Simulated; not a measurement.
# Si4W2F: the cost of one run

Computed with an electronic-structure code (DFT PBE, scalar-relativistic, plane waves, PAW, unless a step's input says otherwise).

3 further runs of the same task are left out: 3 set aside as unsound or not needed. Runs told in other sessions of the task aren't counted.

### 1 The system as given

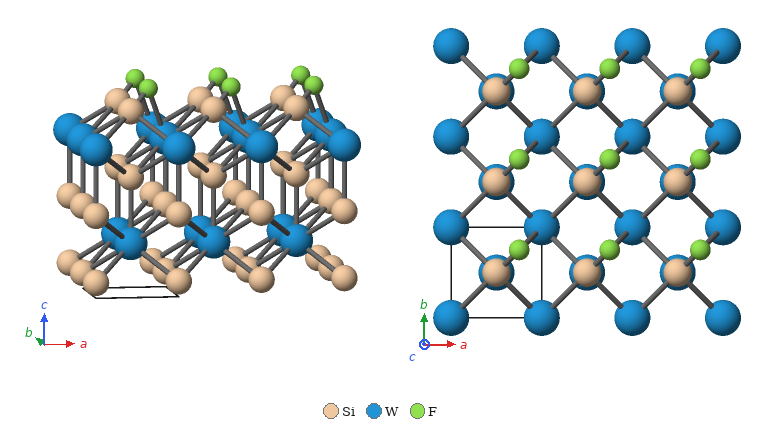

Start, viewed from the side (left, normal up) and from above (right); silicon light orange, tungsten blue, fluorine green; 3×3 surface cells (two deep in side views), with atoms on the cell's edges repeated; the outline under the slab is one cell, and the vacuum is left out.

Coordinates:

```xyz
7
Lattice="3.2293 0.0000 0.0000 0.0000 3.2293 0.0000 0.0000 0.0000 23.4373" Properties=species:S:1:pos:R:3 pbc="T T T"
Si    0.0000    0.0000    4.0000
W     1.6146    1.6146    5.3015
Si    0.0000    0.0000    6.6029
Si    1.6146    1.6146    7.8757
W     0.0000    0.0000    9.1662
Si    1.6146    1.6146   10.4373
F     2.4220    2.4220   11.2073
```

This is the geometry of the first run shown, built on a cell relaxed beforehand with the same method.

### 2 Plan of the line

Atoms count from 1 in the order of the input.

F is moved along a line over the surface and along the normal, above a rigid substrate.

The axes are (1) position of F7 along the diagonal of the surface cell, from above Si6: 8 values from 0.00 to 4.00 Å, periodic; (2) height of F7 above the plane of Si6: 8 values from 0.41 to 3.43 Å.

Nothing else is relaxed. Points are written as (first, second).

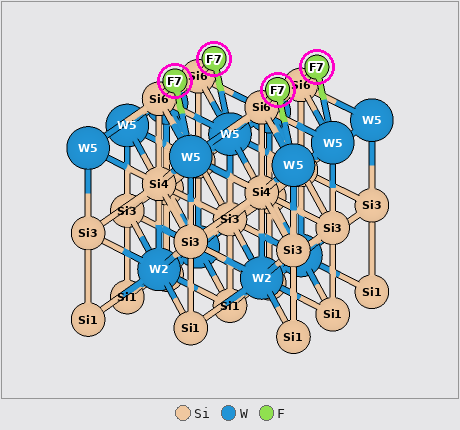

The geometry at (1.14 Å, 0.77 Å). Rings mark the moved atoms.

### 3 Point (1.14 Å, 0.77 Å)

A dipole layer in the vacuum cancels the field that periodic copies would set up if the slab's two faces differ.

Contents of input.yaml:

```yaml
crystal:
  lattice:
    - [3.2292919633, 0.0, 0.0]
    - [0.0, 3.2292919633, 0.0]
    - [0.0, 0.0, 23.4372962574]
  atoms:
    - { symbol: Si, position: [0.0, 0.0, 0.1706681503] }
    - { symbol: W, position: [0.5, 0.5, 0.2261973588] }
    - { symbol: Si, position: [0.0, 0.0, 0.2817265674] }
    - { symbol: Si, position: [0.5, 0.5, 0.3360338627] }
    - { symbol: W, position: [0.0, 0.0, 0.3910963498] }
    - { symbol: Si, position: [0.5, 0.5, 0.4453285116] }
    - { symbol: F, position: [0.75, 0.75, 0.4781821305], spin: 1.0 }
basis:
  ecutwfc: 420
kpoints:
  mp_grid: { grid: [8, 8, 1] }
hamiltonian:
  xc: pbe
  pseudopotentials: { kind: paw, paw: { folder: soft_1 } }
scf:
  occupations: { method: gaussian, width: 0.1 }
output:
  forces: true
  eigenvalues: true
  populations: true
magnetization:
  spin_polarized: true
efield:
  axis: 3
  dipole_correction: true
  ramp_width: 0.04
```

On the command line:

```bash
$ dft run input.yaml --threads 1 --pin off --max-ram 3072MiB --backend cpu --events-out ev --progress --plain --runs-dir out
```

**Question.** How long does this run take on 1 thread of AMD EPYC 7R43 (Zen 3), shared host, and how much memory does it need?

About 53 s, with a peak of 0.61 GiB.
